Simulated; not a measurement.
# C10H14O: a spread of methods and bases

Aim: run C10H14O under a spread of inputs, and see what each costs and gives.

Method: the settings change from run to run; program: unnamed code, Gaussian basis.

## 1. The relaxed structure

The geometry comes from an earlier relaxation with PBE0-D4 in a triple-zeta def2 set; it is a stationary point, not always the lowest conformer.

25 atoms, charge 0, spin multiplicity 1.

Atoms are counted from 1 here; the program's logs count them from 0.

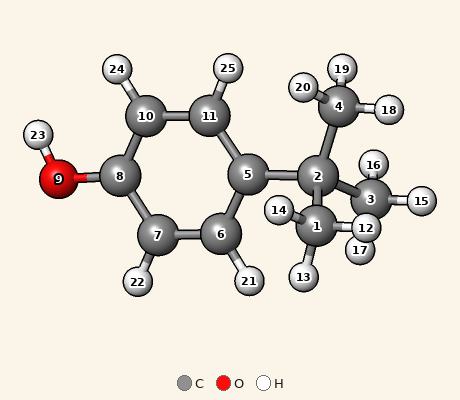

The structure; carbon grey, oxygen red, hydrogen white; atoms are numbered from 1 in the order of the file.

## 2. PBE0/def2-TZVPD

File in.yaml:

```yaml
crystal:
  periodic: [false, false, false]
  atoms:
    - {symbol: C, position_ang: [1.432901, -1.854193, 0.149694]}
    - {symbol: C, position_ang: [0.054083, -1.262032, 0.457925]}
    - {symbol: C, position_ang: [-0.168935, -1.260575, 1.973556]}
    - {symbol: C, position_ang: [-1.003410, -2.156785, -0.179813]}
    - {symbol: C, position_ang: [-0.012616, 0.167101, -0.065198]}
    - {symbol: C, position_ang: [0.884224, 1.127122, 0.408130]}
    - {symbol: C, position_ang: [0.863781, 2.435304, -0.033259]}
    - {symbol: C, position_ang: [-0.073508, 2.829280, -0.980471]}
    - {symbol: O, position_ang: [-0.058923, 4.124583, -1.386681]}
    - {symbol: C, position_ang: [-0.975425, 1.897286, -1.467546]}
    - {symbol: C, position_ang: [-0.939095, 0.586198, -1.011124]}
    - {symbol: H, position_ang: [1.499773, -2.879045, 0.526022]}
    - {symbol: H, position_ang: [2.233060, -1.274883, 0.614694]}
    - {symbol: H, position_ang: [1.616011, -1.872432, -0.927380]}
    - {symbol: H, position_ang: [-0.116822, -2.279748, 2.367244]}
    - {symbol: H, position_ang: [-1.149682, -0.847501, 2.221482]}
    - {symbol: H, position_ang: [0.585135, -0.663747, 2.490581]}
    - {symbol: H, position_ang: [-0.918141, -3.168717, 0.223452]}
    - {symbol: H, position_ang: [-2.015262, -1.801191, 0.030416]}
    - {symbol: H, position_ang: [-0.879374, -2.221211, -1.263769]}
    - {symbol: H, position_ang: [1.627016, 0.849365, 1.147870]}
    - {symbol: H, position_ang: [1.568220, 3.165864, 0.346143]}
    - {symbol: H, position_ang: [-0.752943, 4.258002, -2.037953]}
    - {symbol: H, position_ang: [-1.713846, 2.191102, -2.208450]}
    - {symbol: H, position_ang: [-1.659620, -0.113247, -1.415263]}
basis:
  gaussian: {orbitals: def2-TZVPD}
hamiltonian: {xc: {name: PBE0}}
```

Run with:

```
> dft run in.yaml --threads 4 --pin off --events-out ev --progress --plain --max-ram 66560MiB --backend cuda --devices 0, --max-vram 37GiB
```

Log:

```text
Functional definition: PBE0
  name "PBE0"
  cite "Adamo & Barone, J. Chem. Phys. 110, 6158 (1999) doi:10.1063/1.478522"
  cite "Perdew, Burke & Ernzerhof, Phys. Rev. Lett. 77, 3865 (1996) doi:10.1103/PhysRevLett.77.3865"
  parent pbe
  parameter a = 0.25
  parameter kappa = 0.804
  parameter beta = 0.06672455060314922
  exchange = (1 - a)*pbe_x(kappa = kappa, mu = beta*pi^2/3) + a*exact_x
  correlation = pbe_c(beta = beta)
2638 factors; their error is unknown
mean field evaluation 1: about -12616.5555 eV, gradient 9.1e1 eV
mean field evaluation 2: about -12607.0631 eV, gradient 1.1e2 eV
mean field evaluation 4: about -12635.2192 eV, gradient 9.7e0 eV
mean field evaluation 8: about -12635.4378 eV, gradient 3.8e-1 eV
mean field evaluation 16: about -12635.4034 eV, gradient 2.6e-4 eV
mean field -12635.40340805 eV, -464.3425106617 hartree, gradient 3.6e-5 eV, S^2 0.000000; 0 other end points of the search recorded, 0 dependent functions left out
reference -12635.40346257 eV, -464.3425126652 hartree; 41, 41 occupied and 495, 495 virtual orbitals, 2638 factors
Total energy: -12635.40346257 eV, -464.3425126652 hartree
```

Wall time 3.7 s (1 × H100 (card shared with other runs) with 4 threads of AMD EPYC 7R13, shared host); peak host memory 1.1 GiB.

## 3. SPW92/aug-cc-pVTZ

This run has charge -1, multiplicity 2, coordinates scaled by 1.12.

File in.yaml:

```yaml
crystal:
  periodic: [false, false, false]
  atoms:
    - {symbol: C, position_ang: [1.604849, -2.076696, 0.167658]}
    - {symbol: C, position_ang: [0.060573, -1.413475, 0.512876]}
    - {symbol: C, position_ang: [-0.189208, -1.411843, 2.210383]}
    - {symbol: C, position_ang: [-1.123819, -2.415599, -0.201391]}
    - {symbol: C, position_ang: [-0.014130, 0.187153, -0.073022]}
    - {symbol: C, position_ang: [0.990331, 1.262377, 0.457105]}
    - {symbol: C, position_ang: [0.967435, 2.727541, -0.037250]}
    - {symbol: C, position_ang: [-0.082329, 3.168794, -1.098128]}
    - {symbol: O, position_ang: [-0.065994, 4.619533, -1.553083]}
    - {symbol: C, position_ang: [-1.092476, 2.124960, -1.643651]}
    - {symbol: C, position_ang: [-1.051787, 0.656541, -1.132459]}
    - {symbol: H, position_ang: [1.679746, -3.224531, 0.589144]}
    - {symbol: H, position_ang: [2.501027, -1.427869, 0.688458]}
    - {symbol: H, position_ang: [1.809932, -2.097124, -1.038666]}
    - {symbol: H, position_ang: [-0.130840, -2.553318, 2.651313]}
    - {symbol: H, position_ang: [-1.287644, -0.949201, 2.488060]}
    - {symbol: H, position_ang: [0.655351, -0.743397, 2.789451]}
    - {symbol: H, position_ang: [-1.028318, -3.548963, 0.250266]}
    - {symbol: H, position_ang: [-2.257093, -2.017334, 0.034066]}
    - {symbol: H, position_ang: [-0.984899, -2.487757, -1.415421]}
    - {symbol: H, position_ang: [1.822257, 0.951289, 1.285614]}
    - {symbol: H, position_ang: [1.756407, 3.545768, 0.387680]}
    - {symbol: H, position_ang: [-0.843296, 4.768962, -2.282507]}
    - {symbol: H, position_ang: [-1.919507, 2.454034, -2.473464]}
    - {symbol: H, position_ang: [-1.858775, -0.126837, -1.585095]}
basis:
  gaussian: {orbitals: aug-cc-pVTZ}
total_charge: -1
magnetization: {spin_polarized: true, initial_magnetization: 1}
hamiltonian: {xc: {name: SPW92}}
```

Same command.

Log:

```text
Functional definition: SPW92
  name "SPW92"
  cite "Dirac, Proc. Camb. Phil. Soc. 26, 376 (1930) doi:10.1017/S0305004100016108"
  cite "Slater, Phys. Rev. 81, 385 (1951) doi:10.1103/PhysRev.81.385"
  cite "Perdew & Wang, Phys. Rev. B 45, 13244 (1992) doi:10.1103/PhysRevB.45.13244"
  exchange = slater_x
  correlation = pw_c
3085 factors; their error is unknown
mean field evaluation 1: about -12504.4531 eV, gradient 6.9e1 eV
mean field evaluation 2: about -12230.4180 eV, gradient 1.9e2 eV
mean field evaluation 4: about -12521.5653 eV, gradient 3.5e1 eV
mean field evaluation 8: about -12528.2422 eV, gradient 9.4e0 eV
mean field evaluation 16: about -12529.2402 eV, gradient 1.8e0 eV
mean field evaluation 32: about -12529.3555 eV, gradient 7.8e-4 eV
mean field evaluation 64: about -12528.8954 eV, gradient 2.8e0 eV
mean field evaluation 96: about -12529.3236 eV, gradient 5.7e-1 eV
mean field evaluation 128: about -12529.2972 eV, gradient 9.2e-1 eV
mean field evaluation 160: about -12529.2199 eV, gradient 9.3e-1 eV
mean field -12529.35567162 eV, -460.4453282297 hartree, gradient 2.9e-6 eV, S^2 0.750651; 20 other end points of the search recorded, 0 dependent functions left out
reference -12529.35572447 eV, -460.4453301720 hartree; 42, 41 occupied and 786, 787 virtual orbitals, 3085 factors
Total energy: -12529.35572447 eV, -460.4453301720 hartree
```

It took 53 s on 1 × H100 (card shared with other runs) with 4 threads of AMD EPYC 7R13, shared host; peak host memory 1.7 GiB.

⟨S²⟩ 0.751.

## 4. PBE-QIDH/6-31++G**

Options: unrestricted orbitals.

File in.yaml:

```yaml
crystal:
  periodic: [false, false, false]
  atoms:
    - {symbol: C, position_ang: [1.432901, -1.854193, 0.149694]}
    - {symbol: C, position_ang: [0.054083, -1.262032, 0.457925]}
    - {symbol: C, position_ang: [-0.168935, -1.260575, 1.973556]}
    - {symbol: C, position_ang: [-1.003410, -2.156785, -0.179813]}
    - {symbol: C, position_ang: [-0.012616, 0.167101, -0.065198]}
    - {symbol: C, position_ang: [0.884224, 1.127122, 0.408130]}
    - {symbol: C, position_ang: [0.863781, 2.435304, -0.033259]}
    - {symbol: C, position_ang: [-0.073508, 2.829280, -0.980471]}
    - {symbol: O, position_ang: [-0.058923, 4.124583, -1.386681]}
    - {symbol: C, position_ang: [-0.975425, 1.897286, -1.467546]}
    - {symbol: C, position_ang: [-0.939095, 0.586198, -1.011124]}
    - {symbol: H, position_ang: [1.499773, -2.879045, 0.526022]}
    - {symbol: H, position_ang: [2.233060, -1.274883, 0.614694]}
    - {symbol: H, position_ang: [1.616011, -1.872432, -0.927380]}
    - {symbol: H, position_ang: [-0.116822, -2.279748, 2.367244]}
    - {symbol: H, position_ang: [-1.149682, -0.847501, 2.221482]}
    - {symbol: H, position_ang: [0.585135, -0.663747, 2.490581]}
    - {symbol: H, position_ang: [-0.918141, -3.168717, 0.223452]}
    - {symbol: H, position_ang: [-2.015262, -1.801191, 0.030416]}
    - {symbol: H, position_ang: [-0.879374, -2.221211, -1.263769]}
    - {symbol: H, position_ang: [1.627016, 0.849365, 1.147870]}
    - {symbol: H, position_ang: [1.568220, 3.165864, 0.346143]}
    - {symbol: H, position_ang: [-0.752943, 4.258002, -2.037953]}
    - {symbol: H, position_ang: [-1.713846, 2.191102, -2.208450]}
    - {symbol: H, position_ang: [-1.659620, -0.113247, -1.415263]}
basis:
  gaussian: {orbitals: "6-31++G**"}
magnetization: {spin_polarized: true, initial_magnetization: 0}
hamiltonian: {xc: {name: PBE-QIDH}}
```

Launched as before.

Log:

```text
Functional definition: PBE-QIDH
  name "PBE-QIDH"
  cite "Brémond, Sancho-García, Pérez-Jiménez & Adamo, J. Chem. Phys. 141, 031101 (2014) doi:10.1063/1.4890314"
  cite "Perdew, Burke & Ernzerhof, Phys. Rev. Lett. 77, 3865 (1996) doi:10.1103/PhysRevLett.77.3865"
  parameter a = 3^(-1/3)
  parameter c = 1/3
  exchange = (1 - a)*pbe_x + a*exact_x
  correlation = (1 - c)*pbe_c + c*(mp2_os + mp2_ss)
2639 factors; integrals over basis functions are off by at most 1.3e-3 eV
mean field evaluation 1: about -12598.6353 eV, gradient 4.9e1 eV
mean field evaluation 2: about -12598.8420 eV, gradient 4.9e1 eV
mean field evaluation 4: about -12610.4576 eV, gradient 6.0e0 eV
mean field evaluation 8: about -12610.6555 eV, gradient 3.3e-1 eV
mean field evaluation 16: about -12610.6561 eV, gradient 6.4e-4 eV
mean field evaluation 32: about -12610.6145 eV, gradient 5.5e-1 eV
mean field -12610.65607409 eV, -463.4330629132 hartree, gradient 8.3e-6 eV, S^2 0.000000; 2 other end points of the search recorded, 0 dependent functions left out
11 core orbitals not correlated: weight in the atoms' cores, before any rotation towards them, 1.000 or more for the frozen orbitals, at most 0.000 for the correlated occupied ones
reference -12610.65611444 eV, -463.4330643958 hartree; 30, 30 occupied and 252, 252 virtual orbitals, 2639 factors
second order -48.64069500 eV of doubles, -0.00000000 eV of singles
Total energy: -12626.86967944 eV, -464.0289019197 hartree
```

Wall time 12 s (1 × H100 (card shared with other runs) with 4 threads of AMD EPYC 7R13, shared host); peak host memory 1.7 GiB.

⟨S²⟩ 0.000.

## 5. r2SCAN50/aug-cc-pVTZ

Options: a grid of angular degree 47, the search for lower states set to light.

in.yaml: that of step 4 with these lines changed.

```diff
@@ -29,4 +29,5 @@
 basis:
-  gaussian: {orbitals: "6-31++G**"}
-magnetization: {spin_polarized: true, initial_magnetization: 0}
-hamiltonian: {xc: {name: PBE-QIDH}}
+  gaussian: {orbitals: aug-cc-pVTZ, final_grid: {core_spheres: 20, valence_spheres: 16, degree: 47}}
+hamiltonian: {xc: {name: r2SCAN50}}
+scf: {lower_state_search: light}
+output: {forces: true}
```

Launched as before.

Log:

```text
Functional definition: r2SCAN50
  name "r2SCAN50"
  cite "Bursch, Neugebauer, Ehlert & Grimme, J. Chem. Phys. 156, 134105 (2022) doi:10.1063/5.0086040"
  cite "Furness, Kaplan, Ning, Perdew & Sun, J. Phys. Chem. Lett. 11, 8208 (2020) doi:10.1021/acs.jpclett.0c02405"
  cite "Furness, Kaplan, Ning, Perdew & Sun, J. Phys. Chem. Lett. 11, 9248 (2020) doi:10.1021/acs.jpclett.0c03077"
  parent r2scan
  parameter a = 0.5
  parameter k0 = 0.174
  parameter k1 = 0.065
  parameter a1 = 4.9479
  exchange = (1 - a)*r2scan_x(k0 = k0, k1 = k1, a1 = a1) + a*exact_x
  correlation = r2scan_c
3390 factors; their error is unknown
mean field evaluation 1: about -12625.6948 eV, gradient 8.0e1 eV
mean field evaluation 2: about -12629.4551 eV, gradient 6.8e1 eV
mean field evaluation 4: about -12640.5278 eV, gradient 5.4e0 eV
mean field evaluation 8: about -12640.6021 eV, gradient 6.2e-2 eV
mean field evaluation 16: about -12640.5876 eV, gradient 7.2e-4 eV
mean field -12640.58755055 eV, -464.5330243846 hartree, gradient 3.7e-5 eV, S^2 0.000000; 0 other end points of the search recorded, 0 dependent functions left out
the calculation of the forces begins
reference -12640.58756909 eV, -464.5330250659 hartree; 41, 41 occupied and 787, 787 virtual orbitals, 3390 factors
Total energy: -12640.58756909 eV, -464.5330250659 hartree
Atom 0 at     1.432901    -1.854193     0.149694 Å, force     0.057634    -0.031274    -0.006069 eV/Å
Atom 1 at     0.054083    -1.262032     0.457925 Å, force     0.015642    -0.030391     0.021950 eV/Å
Atom 2 at    -0.168935    -1.260575     1.973556 Å, force    -0.004245    -0.006231     0.064863 eV/Å
Atom 3 at    -1.003410    -2.156785    -0.179813 Å, force    -0.046923    -0.045504    -0.026106 eV/Å
Atom 4 at    -0.012616     0.167101    -0.065198 Å, force    -0.035946     0.218911    -0.098712 eV/Å
Atom 5 at     0.884224     1.127122     0.408130 Å, force    -0.085408     0.049710    -0.089407 eV/Å
Atom 6 at     0.863781     2.435304    -0.033259 Å, force    -0.119208    -0.061610    -0.085817 eV/Å
Atom 7 at    -0.073508     2.829280    -0.980471 Å, force     0.010036    -0.091640     0.039971 eV/Å
Atom 8 at    -0.058923     4.124583    -1.386681 Å, force    -0.550153    -0.439908    -0.341069 eV/Å
Atom 9 at    -0.975425     1.897286    -1.467546 Å, force     0.137542     0.077254     0.095472 eV/Å
Atom 10 at    -0.939095     0.586198    -1.011124 Å, force     0.113906     0.054244     0.078022 eV/Å
Atom 11 at     1.499773    -2.879045     0.526022 Å, force    -0.035072     0.308223    -0.107123 eV/Å
Atom 12 at     2.233060    -1.274883     0.614694 Å, force    -0.247317    -0.167933    -0.134170 eV/Å
Atom 13 at     1.616011    -1.872432    -0.927380 Å, force    -0.067489     0.010046     0.321614 eV/Å
Atom 14 at    -0.116822    -2.279748     2.367244 Å, force    -0.012541     0.299659    -0.133393 eV/Å
Atom 15 at    -1.149682    -0.847501     2.221482 Å, force     0.292075    -0.123577    -0.087312 eV/Å
Atom 16 at     0.585135    -0.663747     2.490581 Å, force    -0.221256    -0.178710    -0.163735 eV/Å
Atom 17 at    -0.918141    -3.168717     0.223452 Å, force    -0.012362     0.309829    -0.111114 eV/Å
Atom 18 at    -2.015262    -1.801191     0.030416 Å, force     0.308057    -0.096678    -0.055404 eV/Å
Atom 19 at    -0.879374    -2.221211    -1.263769 Å, force    -0.026136     0.027298     0.325254 eV/Å
Atom 20 at     1.627016     0.849365     1.147870 Å, force    -0.243780     0.091309    -0.242986 eV/Å
Atom 21 at     1.568220     3.165864     0.346143 Å, force    -0.235138    -0.240909    -0.127256 eV/Å
Atom 22 at    -0.752943     4.258002    -2.037953 Å, force     0.525059    -0.073171     0.484174 eV/Å
Atom 23 at    -1.713846     2.191102    -2.208450 Å, force     0.246029    -0.092615     0.244971 eV/Å
Atom 24 at    -1.659620    -0.113247    -1.415263 Å, force     0.236994     0.233669     0.133382 eV/Å
Dipole moment:    -0.200334    -0.146964    -0.127748 e Å
```

Run time: 12 s. Hardware: 1 × H100 (card shared with other runs) with 4 threads of AMD EPYC 7R13, shared host; peak host memory 1.6 GiB.

Largest force 0.783 eV/Å, dipole 1.34 D.

## 6. B97M-V/def2-TZVPP

Set apart from the defaults: charge +1, multiplicity 2, density fitting with cc-pVTZ-jkfit.

in.yaml: that of step 5 with these lines changed.

```diff
@@ -29,5 +29,6 @@
 basis:
-  gaussian: {orbitals: aug-cc-pVTZ, final_grid: {core_spheres: 20, valence_spheres: 16, degree: 47}}
-hamiltonian: {xc: {name: r2SCAN50}}
-scf: {lower_state_search: light}
+  gaussian: {orbitals: def2-TZVPP, fitting: {mean_field: cc-pVTZ-jkfit}}
+total_charge: 1
+magnetization: {spin_polarized: true, initial_magnetization: 1}
+hamiltonian: {xc: {name: B97M-V}}
 output: {forces: true}
```

Launched as before.

Log:

```text
Functional definition: B97M-V
  name "B97M-V"
  cite "Mardirossian & Head-Gordon, J. Chem. Phys. 142, 074111 (2015) doi:10.1063/1.4907719"
  cite "Becke, J. Chem. Phys. 107, 8554 (1997) doi:10.1063/1.475007"
  cite "Vydrov & Van Voorhis, J. Chem. Phys. 133, 244103 (2010) doi:10.1063/1.3521275"
  # Of w^i u^j: cxij and so on, Table III.
  parameter cx00 = 1.000
  parameter cx01 = 1.308
  parameter cx02 = 1.901
  parameter cx10 = 0.416
  parameter cx11 = 3.070
  parameter css00 = 1.000
  parameter css02 = -1.855
  parameter css10 = -5.668
  parameter css32 = -20.497
  parameter css42 = -20.364
  parameter cos00 = 1.000
  parameter cos01 = 1.573
  parameter cos03 = -6.298
  parameter cos10 = 2.535
  parameter cos32 = -6.427
  parameter b = 6.0
  parameter c = 0.01
  gx(w, u) = cx00 + cx01*u + cx02*u^2 + (cx10 + cx11*u)*w
  gss(w, u) = css00 + css02*u^2 + css10*w + (css32*w^3 + css42*w^4)*u^2
  gos(w, u) = cos00 + cos01*u + cos03*u^3 + cos10*w + cos32*w^3*u^2
  exchange = spin_sum(e_x_unif_s*gx(b97_w, b97_u_x))
  correlation = spin_sum(e_c_pw_mod_same_spin*gss(b97_w, b97_u_same))
      + integral(e_c_pw_mod_opposite_spin*gos(b97_w_opposite, b97_u_opposite)) + vv10(b, c)
1289 factors; integrals over basis functions are off by at most 6.9e-1 eV
mean field evaluation 1: about -12615.5873 eV, gradient 7.4e1 eV
mean field evaluation 2: about -12475.8307 eV, gradient 1.5e2 eV
mean field evaluation 4: about -12641.3529 eV, gradient 1.8e1 eV
mean field evaluation 8: about -12642.8125 eV, gradient 6.7e-1 eV
mean field evaluation 16: about -12642.8258 eV, gradient 8.2e-3 eV
mean field evaluation 32: about -12638.2609 eV, gradient 1.6e1 eV
mean field -12642.82578885 eV, -464.6152781250 hartree, gradient 2.6e-5 eV, S^2 0.757177; 5 other end points of the search recorded, 0 dependent functions left out
the calculation of the forces begins
reference -12642.82586837 eV, -464.6152810473 hartree; 41, 40 occupied and 496, 497 virtual orbitals, 1289 factors
Total energy: -12642.82586837 eV, -464.6152810473 hartree
Atom 0 at     1.432901    -1.854193     0.149694 Å, force     0.513637     0.206731    -0.168044 eV/Å
Atom 1 at     0.054083    -1.262032     0.457925 Å, force    -0.455164    -0.040256    -0.391779 eV/Å
Atom 2 at    -0.168935    -1.260575     1.973556 Å, force    -0.002891     0.401571     0.420422 eV/Å
Atom 3 at    -1.003410    -2.156785    -0.179813 Å, force    -0.162925    -0.020409    -0.135521 eV/Å
Atom 4 at    -0.012616     0.167101    -0.065198 Å, force     0.229462    -1.354546     0.646142 eV/Å
Atom 5 at     0.884224     1.127122     0.408130 Å, force     1.031266     1.501587     0.416330 eV/Å
Atom 6 at     0.863781     2.435304    -0.033259 Å, force     1.083976    -0.648249     1.157051 eV/Å
Atom 7 at    -0.073508     2.829280    -0.980471 Å, force     0.135449     2.112761    -0.563673 eV/Å
Atom 8 at    -0.058923     4.124583    -1.386681 Å, force     0.093779    -1.989231     0.723291 eV/Å
Atom 9 at    -0.975425     1.897286    -1.467546 Å, force    -1.145778    -1.557147    -0.497986 eV/Å
Atom 10 at    -0.939095     0.586198    -1.011124 Å, force    -1.150131     1.055954    -1.352113 eV/Å
Atom 11 at     1.499773    -2.879045     0.526022 Å, force    -0.147862     0.300474    -0.044353 eV/Å
Atom 12 at     2.233060    -1.274883     0.614694 Å, force    -0.087582    -0.172244    -0.071887 eV/Å
Atom 13 at     1.616011    -1.872432    -0.927380 Å, force    -0.025368    -0.039209     0.219874 eV/Å
Atom 14 at    -0.116822    -2.279748     2.367244 Å, force     0.023845     0.236441    -0.240851 eV/Å
Atom 15 at    -1.149682    -0.847501     2.221482 Å, force     0.189273    -0.119199    -0.023926 eV/Å
Atom 16 at     0.585135    -0.663747     2.490581 Å, force    -0.135714    -0.155310    -0.016803 eV/Å
Atom 17 at    -0.918141    -3.168717     0.223452 Å, force    -0.011503     0.289978    -0.103932 eV/Å
Atom 18 at    -2.015262    -1.801191     0.030416 Å, force     0.173683    -0.123630    -0.019703 eV/Å
Atom 19 at    -0.879374    -2.221211    -1.263769 Å, force    -0.024869    -0.049703     0.206532 eV/Å
Atom 20 at     1.627016     0.849365     1.147870 Å, force    -0.203643     0.076376    -0.203214 eV/Å
Atom 21 at     1.568220     3.165864     0.346143 Å, force    -0.157153    -0.177639    -0.079342 eV/Å
Atom 22 at    -0.752943     4.258002    -2.037953 Å, force    -0.125044     0.170106    -0.163243 eV/Å
Atom 23 at    -1.713846     2.191102    -2.208450 Å, force     0.173361    -0.099790     0.183813 eV/Å
Atom 24 at    -1.659620    -0.113247    -1.415263 Å, force     0.187896     0.194582     0.102916 eV/Å
Dipole moment:    -0.225802     0.603021    -0.393271 e Å
```

Run time: 15 s. Hardware: 1 × H100 (card shared with other runs) with 4 threads of AMD EPYC 7R13, shared host; peak host memory 1.4 GiB.

Largest force 2.191 eV/Å, ⟨S²⟩ 0.757.

[end of part 1 of 2]
